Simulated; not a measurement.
LaNi₂P₂: single-point calculation

System: LaNi₂P₂ (5 atoms in the cell).
Method: DFT PBE, scalar-relativistic, plane waves, PAW, spin-polarised.

The structure derives from an entry of the Crystallography Open Database. Figures and captions count atoms from 1; the log counts them from 0 in places.

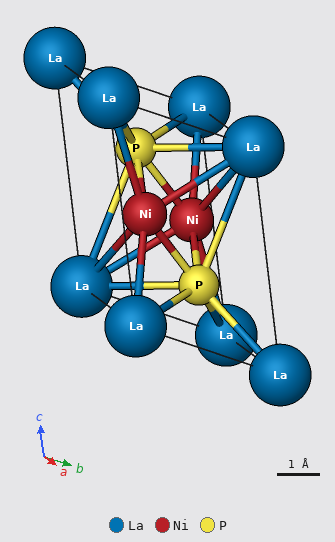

Figure 1. The input geometry (ball-and-stick view of the cell of the calculation, seen slightly off an axis). An atom can appear more than once, as a periodic image.

Input file:
```yaml
crystal:
  lattice:
    - [4.007, 0.0, 0.0]
    - [0.0, 4.007, 0.0]
    - [-2.0035, -2.0035, 4.816]
  atoms:
    - { symbol: La, position: [0.0, 0.0, 0.0] }
    - { symbol: Ni, position: [0.2480593423, 0.7605927432, 0.4971866595] }
    - { symbol: Ni, position: [0.75, 0.25, 0.5] }
    - { symbol: P, position: [0.376, 0.376, 0.752] }
    - { symbol: P, position: [0.624, 0.624, 0.248] }
magnetization:
  spin_polarized: true
basis:
  ecutwfc: 420
  fft_grid_basis: typed
kpoints:
  mp_grid: { grid: [10, 10, 10] }
hamiltonian:
  xc: pbe
  pseudopotentials: { kind: paw }
scf:
  occupations: { method: gaussian, width: 0.05 }
output:
  forces: true
  stress: true
  eigenvalues: true
  bader: true
  write_density: true
  volumetric_format: npy
  populations: true
```

Launched with:
```bash
dft run input.yaml --threads 2 --pin off --max-ram 4096MiB --backend cpu --events-out ev --progress --plain --runs-dir out
```

Output:
```
La: projections on atomic orbitals take those of the free atom [Kr 4d10] 4f0 5s2 5p6 5d1 6s2, of charge +0.00 (hamiltonian.pseudopotentials.projection_atoms); the dataset's partial waves leave at most 1.9e-5 of an orbital's norm unspanned inside its sphere
band count auto-derived: 36 (N_el = 57.0; filled up to band 29; 35 by the electrons, moments and atoms)
Engine: dft, aarch64-unknown-linux-gnu
Pseudopotentials: kind: paw
Pseudopotential: La, paw, valence charge 11, recommended cutoff 420 eV (normal), La.paw
Pseudopotential: Ni, paw, valence charge 18, recommended cutoff 420 eV (normal), Ni.paw
Pseudopotential: P, paw, valence charge 5, recommended cutoff 420 eV (normal), P.paw
Functional definition: PBE
  parameter kappa = 0.804
  parameter beta = 0.06672455060314922
  exchange = pbe_x(kappa = kappa, mu = beta*pi^2/3)
  correlation = pbe_c(beta = beta)
Crystal: 5 atoms, lattice volume = 77.326 Å³
Basis set: ecut = 420 eV, 1493 PW (Γ), exchange–correlation on 54×54×80 points (8 copies of the dense FFT grid, shifted against one another)
Bands: 36, of which v1, the nominal top of the filled ones, is band 29 counted from 1 (28 counted from 0)
Symmetry: 1 space group operations
Space group: P1 (ITA 1), of the structure as read, at distance tolerance 4.3e-5 Å
k-points: 504 of 1000 (time reversal used)
Non-local potential: La, projectors of the file, l = 0: 3, l = 1: 2, l = 2: 2, l = 3: 3
Non-local potential: Ni, projectors of the file, l = 0: 3, l = 1: 2, l = 2: 3, l = 3: 1
Non-local potential: P, projectors of the file, l = 0: 2, l = 1: 2, l = 2: 2
PAW form: soft (Blöchl's): semilocal exchange-correlation on the pseudo side does not see the compensation charge
PAW one-centre angular grid: La, 590 points (default); XC on 64 Gauss nodes
PAW one-centre angular grid: Ni, 590 points (default); XC on 64 Gauss nodes
PAW one-centre angular grid: P, 110 points (default); XC on 64 Gauss nodes
Initial density: superposition of atomic densities (chi_scale 0.1, normalization cell, long waves kept (reshape's long-wave potential 0.00 eV rms))
Initial wavefunctions: pseudopotential atomic-orbital guess
Functional: x = pbe(κ = 0.804, μ = 0.2195149727645171), c = pbe(β = 0.06672455060314922)
SCF iter   1: F=—  HF=-19446.317589 eV  |F-HF|=—  |Δ(HF+E_count)|=         —  Δρ=2.04e-2 (↑2.04e-2 ↓2.04e-2)  dr2=1.86e0  dr2_m=0.00e0  M=0.000 μB ∫|m|=0.000 μB  β_m=0.30  ethr=3.10e-3  ⟨swp⟩=6.1  Hψ=70376  notcnv=0
preconditioner: auto → Kerker (q_TF=auto, 2.593 Å⁻¹)  [metal: Δε(μ)=0.005 eV  Ē_g=7.275 eV  σ=0.050 eV  W_gap=0.05  n_scr=30 (ndim 8)  ℏωp=26.4 eV  f_vac=0.000  D(μ)=1.17/eV (n_scr^D=2)]
spin=Collinear: Kerker preconditioning applied to the charge; magnetization (m = ρ↑ − ρ↓) channel mixes plain (no charge-response kernel on spin).
SCF iter   2: F=—  HF=-19441.554021 eV  |F-HF|=—  |Δ(HF+E_count)|=    4.76e0  Δρ=1.46e-1 (↑8.68e-2 ↓1.46e-1)  dr2=1.52e1  dr2_m=7.69e0  M=5.182 μB ∫|m|=5.182 μB  ethr=3.10e-3  ⟨swp⟩=2.1  Hψ=24555  notcnv=0  defer=1370
Mixer restart at iter 2: flushing history
SCF iter   3: F=—  HF=-19445.191579 eV  |F-HF|=—  |Δ(HF+E_count)|=         —  Δρ=7.37e-2 (↑7.37e-2 ↓6.71e-2)  dr2=1.00e0  dr2_m=3.39e0  M=0.982 μB ∫|m|=1.141 μB  β_m=0.30  ethr=3.10e-3  ⟨swp⟩=3.7  Hψ=68082  notcnv=0  defer=1207
SCF iter   4: F=—  HF=-19445.461815 eV  |F-HF|=—  |Δ(HF+E_count)|=   2.70e-1  Δρ=6.99e-2 (↑4.95e-2 ↓6.99e-2)  dr2=7.33e-1  dr2_m=2.43e0  M=0.650 μB ∫|m|=0.798 μB  β_m=0.65  ethr=1.76e-3  ⟨swp⟩=2.4  Hψ=51474  notcnv=0  defer=2183
SCF iter   5: F=—  HF=-19446.296459 eV  |F-HF|=—  |Δ(HF+E_count)|=   8.35e-1  Δρ=6.47e-2 (↑6.47e-2 ↓3.17e-2)  dr2=5.06e0  dr2_m=2.79e-1  M=0.434 μB ∫|m|=0.563 μB  β_m=0.62  ethr=1.29e-3  ⟨swp⟩=4.2  Hψ=74605  notcnv=0  defer=2243
SCF iter   6: F=—  HF=-19445.871746 eV  |F-HF|=—  |Δ(HF+E_count)|=   4.25e-1  Δρ=7.34e-3 (↑5.80e-3 ↓7.34e-3)  dr2=2.78e-2  dr2_m=2.16e-2  M=-0.019 μB ∫|m|=0.105 μB  β_m=0.69  ethr=1.29e-3  ⟨swp⟩=3.0  Hψ=78904  notcnv=0  defer=2729
SCF iter   7: F=—  HF=-19445.883385 eV  |F-HF|=—  |Δ(HF+E_count)|=   1.16e-2  Δρ=7.70e-3 (↑7.70e-3 ↓6.33e-3)  dr2=9.83e-2  dr2_m=5.62e-3  M=0.024 μB ∫|m|=0.077 μB  β_m=0.69  ethr=4.87e-5  ⟨swp⟩=2.5  Hψ=65787  notcnv=0  defer=2729
SCF iter   8: F=—  HF=-19445.887045 eV  |F-HF|=—  |Δ(HF+E_count)|=   3.66e-3  Δρ=8.40e-3 (↑8.40e-3 ↓7.55e-3)  dr2=1.40e-1  dr2_m=3.17e-3  M=0.019 μB ∫|m|=0.058 μB  β_m=0.53  ethr=4.87e-5  ⟨swp⟩=2.5  Hψ=65555  notcnv=0  defer=2729
SCF iter   9: F=—  HF=-19445.880118 eV  |F-HF|=—  |Δ(HF+E_count)|=   6.93e-3  Δρ=3.91e-3 (↑3.91e-3 ↓3.31e-3)  dr2=2.85e-2  dr2_m=7.38e-4  M=0.009 μB ∫|m|=0.030 μB  β_m=0.60  ethr=4.87e-5  ⟨swp⟩=2.0  Hψ=43102  notcnv=0  defer=2729
Mixer restart at iter 9: flushing history
SCF iter  10: F=—  HF=-19445.878419 eV  |F-HF|=—  |Δ(HF+E_count)|=         —  Δρ=6.77e-4 (↑6.77e-4 ↓6.77e-4)  dr2=1.10e-3  dr2_m=0.00e0  M=0.000 μB ∫|m|=0.000 μB  β_m=0.60  ethr=4.87e-5  ⟨swp⟩=7.0  Hψ=49118  notcnv=0  defer=1110
SCF iter  11: F=—  HF=-19445.879236 eV  |F-HF|=—  |Δ(HF+E_count)|=   8.17e-4  Δρ=2.36e-3 (↑2.36e-3 ↓2.36e-3)  dr2=1.32e-2  dr2_m=0.00e0  M=0.000 μB ∫|m|=0.000 μB  β_m=0.60  ethr=1.93e-6  ⟨swp⟩=2.0  Hψ=37341  notcnv=0  defer=1200
SCF iter  12: F=—  HF=-19445.878375 eV  |F-HF|=—  |Δ(HF+E_count)|=   8.61e-4  Δρ=5.00e-4 (↑5.00e-4 ↓5.00e-4)  dr2=5.89e-4  dr2_m=0.00e0  M=0.000 μB ∫|m|=0.000 μB  β_m=0.64  ethr=1.93e-6  ⟨swp⟩=2.0  Hψ=23071  notcnv=0  defer=1200
SCF iter  13: F=—  HF=-19445.878336 eV  |F-HF|=—  |Δ(HF+E_count)|=   3.84e-5  Δρ=1.01e-4 (↑1.01e-4 ↓1.01e-4)  dr2=2.38e-5  dr2_m=0.00e0  M=0.000 μB ∫|m|=0.000 μB  β_m=0.52  ethr=1.03e-6  ⟨swp⟩=2.0  Hψ=18594  notcnv=0  defer=1200
SCF iter  14: F=—  HF=-19445.878333 eV  |F-HF|=—  |Δ(HF+E_count)|=   3.01e-6  Δρ=2.48e-5 (↑2.48e-5 ↓2.48e-5)  dr2=1.56e-6  dr2_m=0.00e0  M=0.000 μB ∫|m|=0.000 μB  β_m=0.61  ethr=4.18e-8  ⟨swp⟩=2.0  Hψ=30298  notcnv=0  defer=1200
SCF iter  15: F=—  HF=-19445.878333 eV  |F-HF|=—  |Δ(HF+E_count)|=   4.95e-8  Δρ=1.20e-5 (↑1.20e-5 ↓1.20e-5)  dr2=3.26e-7  dr2_m=0.00e0  M=0.000 μB ∫|m|=0.000 μB  β_m=0.81  ethr=2.74e-9  ⟨swp⟩=2.0  Hψ=19875  notcnv=0  defer=1200
SCF iter  16: F=-19445.878333 eV  HF=-19445.878333 eV  |F-HF|=3.29e-8  |Δ(HF+E_count)|=   1.17e-8  Δρ=3.64e-6 (↑3.64e-6 ↓3.64e-6)  dr2=3.40e-8  dr2_m=0.00e0  M=0.000 μB ∫|m|=0.000 μB  ethr=1.75e-10  ⟨swp⟩=9.9  Hψ=91450  notcnv=0
SCF 1 converged in 16 iterations: F = -19445.878333 eV  dr2 = 3.40e-8
  greatest PAW one-centre occupation: 1.001 electrons in one spin orbital (limit 2), on the Ni atom at site 1 (counted from 0), in its partial waves of l = 1
```

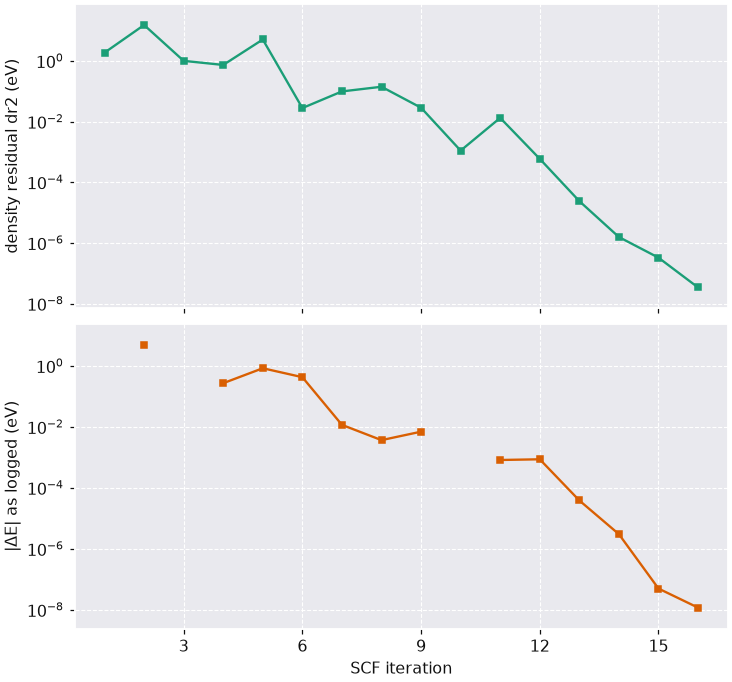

Figure 2. Convergence of the self-consistent field: density residual dr2 and size of the energy change against the SCF iteration. The residual falls unevenly and jumps up by a factor of two or more 4 times on the way down.

```
SCF converged after 16 iterations
Magnetization: 0.0000 μB (28.5000 up, 28.5000 down)
Absolute magnetization: 0.0000 μB (∫|ρ↑−ρ↓|)
Spin contamination: 0.0000 ħ² per cell (⟨S²⟩ above its minimum at these occupations)
Per-site moments (μB) at R_I (Å): [(0.0, 1.2683646845786762), (0.0, 0.9522979348325136), (0.0, 0.9662467905728341), (0.0, 0.9522979348325136), (0.0, 0.9628101729076854)]
Free energy (F): -19445.878333 eV
Harris-Foulkes:  -19445.878333 eV  (|F-HF|=3.29e-8)
Internal energy: -19445.875766 eV  (E = F + TS)
E sigma→0 (E₀):  -19445.877050 eV
Entropy (-TS):   -0.002567 eV (-0.513 meV/atom)
Fermi energy:    14.811739 eV
--- Per-component energies (eV) ---
  E_band       = -616.448215
  E_kinetic    = 908.863134
  E_local      = -9927.400999  (includes V_loc(G=0)·N_el)
  E_nonlocal   = 1440.738258
  E_hartree    = 4299.658740
  E_xc         = -436.147188
  E_vxc        = -493.641048  (∫ρ·V_xc dr)
  E_paw        = -9822.790352  (= ΣΔE_a)
  E_vpaw       = -1144.349460  (= ΣTr[D̂ρ^β])
  E_aug_tail   = 0.001044  (compensation charges beyond the density's cutoff)
  E_ewald      = -5908.798403
  E_smearing   = -0.002567  (= −TS)
  E_closure    = 0.000000  (closes the sum)
  Σ components = -19445.878333   (vs F -19445.878333, Δ=0.00e0)
--- Forces (eV/Å), atoms counted from 1 ---
  atom   1  La    -0.00164584     0.04049285    -0.03803957
  atom   2  Ni     0.00965894    -0.20080394     0.04693762
  atom   3  Ni    -0.00057149     0.01120769     0.01128455
  atom   4  P      0.00070636     0.16814235    -0.68972506
  atom   5  P     -0.00814813    -0.01903489     0.66954116
  max |Σ_I F_I| component: 4.06e-6 eV/Å
--- Stress (GPa, compression-positive) ---
       -0.503817      -0.001429       0.003956
       -0.001429      -0.362647       0.046149
        0.003956       0.046149      -0.677771
  P = ⅓ Tr σ = -0.5147 GPa (-5.147 kbar)
--- Band table (eV; the first three rows and the last of 1008) ---
  k-point 0 ↑: bands = ["-88.3819", "-88.3779", "-48.8825", "-48.8754", "-48.7742", "-48.7659", "-48.7478", "-48.7402", "-17.2889", "-1.2861", "-1.0259", "-1.0247", "1.6177", "5.1758", "7.6512", "10.8101", "10.8325", "11.2562", "11.2655", "11.8700", "12.1909", "12.8470", "12.9149", "13.2578", "13.2693", "13.3904", "13.7092", "14.0633", "14.7978", "14.8134", "16.6102", "17.4231", "17.5746", "17.6720", "17.6721", "17.7663"]
  k-point 1 ↑: bands = ["-88.3819", "-88.3779", "-48.8825", "-48.8754", "-48.7742", "-48.7659", "-48.7478", "-48.7402", "-17.2885", "-1.3169", "-1.0262", "-1.0250", "1.6914", "5.0032", "7.9041", "10.8030", "10.8244", "11.2342", "11.2433", "11.8740", "12.0828", "12.6406", "12.9555", "13.2940", "13.3052", "13.4539", "13.8893", "14.0635", "14.8978", "14.9125", "16.6216", "17.4253", "17.5473", "17.6699", "17.6700", "17.7479"]
  k-point 2 ↑: bands = ["-88.3819", "-88.3779", "-48.8825", "-48.8754", "-48.7742", "-48.7659", "-48.7478", "-48.7402", "-17.2875", "-1.3928", "-1.0269", "-1.0257", "1.8865", "4.6417", "8.4712", "10.7859", "10.8049", "11.1779", "11.1869", "11.8422", "11.8845", "12.3235", "13.0683", "13.3873", "13.4016", "13.4876", "14.0637", "14.2710", "15.1827", "15.1953", "16.6545", "17.3918", "17.4324", "17.6511", "17.6512", "17.6987"]
  k-point 503 ↓: bands = ["-88.3807", "-88.3790", "-48.8817", "-48.8762", "-48.7762", "-48.7695", "-48.7447", "-48.7384", "-17.2089", "-1.5554", "-1.5108", "-1.1246", "2.4478", "4.8926", "8.5802", "9.2856", "9.6869", "11.1615", "11.2541", "12.0590", "12.4696", "12.4835", "12.7317", "13.0456", "13.1528", "13.1655", "13.5365", "14.1800", "14.2433", "15.4609", "16.8917", "17.3168", "17.4690", "17.4753", "17.6276", "17.6810"]
--- Löwdin populations: 5 sites ---
  site symbol       q [e]    m [muB]
     0     La     11.1832     0.0000
     1     Ni     17.4859     0.0000
     2     Ni     17.4856     0.0000
     3      P      5.1466     0.0000
     4      P      5.1426     0.0000
  spilling = 0.009754 (of n_electrons = 57.000000)
--- Bader charges: 5 sites ---
  site symbol  charge [e]  shift [e]    m [muB]
     0     La      1.4546     0.0000     0.0000
     1     Ni      0.0017     0.0055     0.0000
     2     Ni      0.0024     0.0054     0.0000
     3      P     -0.7322     0.0054     0.0000
     4      P     -0.7265     0.0055     0.0000
  estimated error of the sums over rays = 8.3e-4 e
```

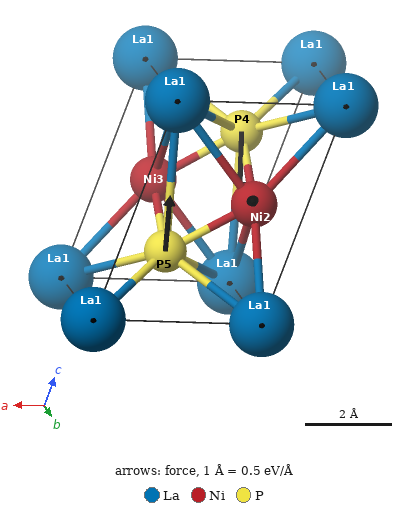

Figure 3. Forces on the atoms as black arrows (ball-and-stick view of the cell of the calculation, seen at an oblique angle; atoms are numbered from 1 in the order of the input); the smallest are left out. The largest act on P4 (0.71 eV/Å); P5 (0.67 eV/Å). The geometry is not a stationary point of this energy.

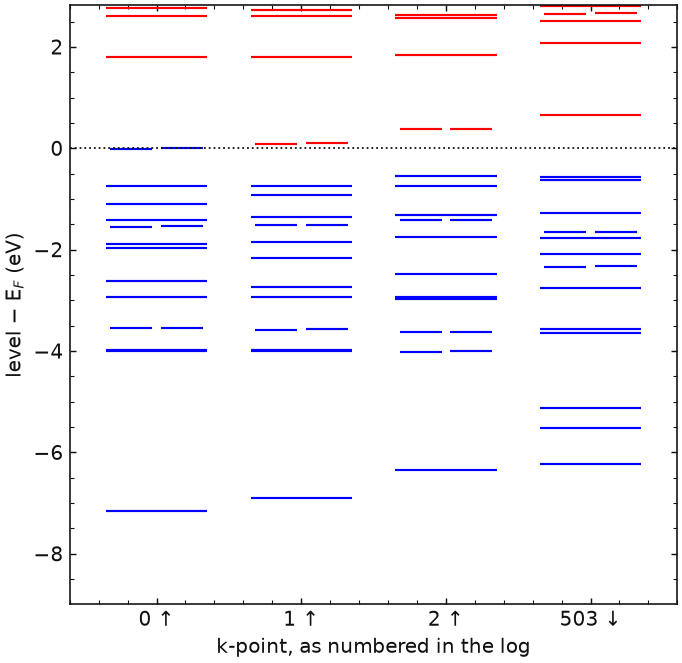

Figure 4. Kohn–Sham levels near the Fermi level (dotted) at the few k-points that the log prints; levels within 0.02 eV of each other stand side by side. The system is metallic on the full mesh.

Results in brief:

```csv
quantity,value
outcome,converged
space group (tolerance 0.01 Å),Cm (8)
electrons treated,57
free energy,−19445.8783 eV
Fermi energy,14.812 eV
gap on the k-point mesh,none (metallic)
net moment of the cell,0.00 μB
integrated absolute moment,0.00 μB
pressure,−0.51 GPa
largest force (length of the vector),0.710 eV/Å
hardware,"2 threads of Arm Neoverse N1, 98 GiB of memory available, shared host"
wall time,6.7 min (CPU time 13 min)
peak memory,1.9 GiB
```

Remarks:

The program warns: spin is on but no starting moments are given.
